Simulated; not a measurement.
# Band structures of GaSe and InSe

GaSe and InSe in single layers of one structure, both from a PBEsol calculation with spin–orbit coupling by the program. They differ in one element alone, Ga and In, which stand in one column of the periodic table. Each panel has its zero at its own valence-band top.

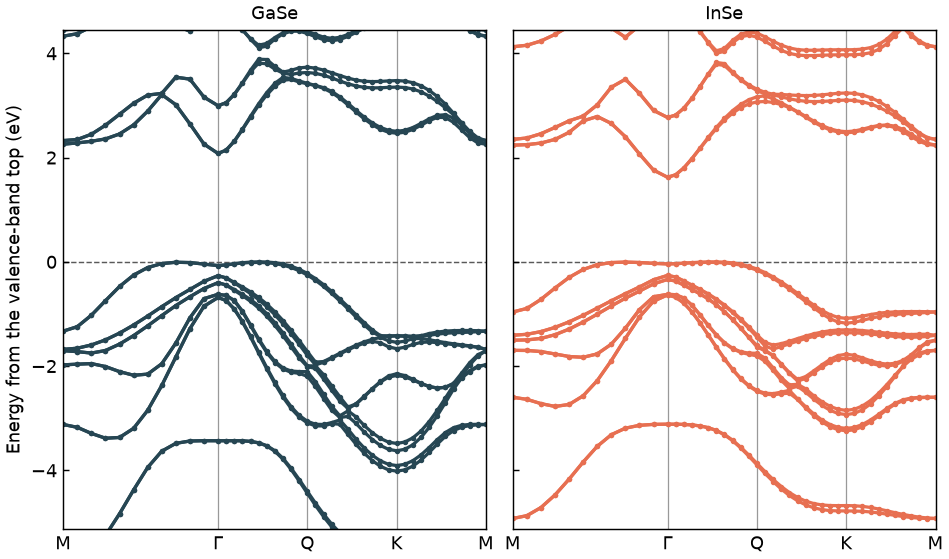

```
compound  a (Å)  gap on the path (eV)      kind                                     valence top  conduction bottom
    GaSe   3.74                  2.08  indirect  between Γ and Q (about 45 % of the way from Γ)                  Γ
    InSe   4.00                  1.62  indirect  between Q and Γ (about 45 % of the way from Q)                  Γ
```

From GaSe to InSe the gap falls, from 2.08 to 1.62 eV. Both gaps are indirect on this path. Spin–orbit coupling is included.

What the underlying runs cost (SCF and bands, PBEsol, spin-orbit, 4 atoms, k-mesh 12×12×1, cutoff 420 eV), on shared hosts:

| formula | hardware | wall time |
| --- | --- | --- |
| GaSe | 4 threads of Intel Xeon at 2.50GHz (Skylake/Cascade Lake) | 2.2 min |
| InSe | 4 threads of AMD EPYC (Zen 3) | 2.5 min |
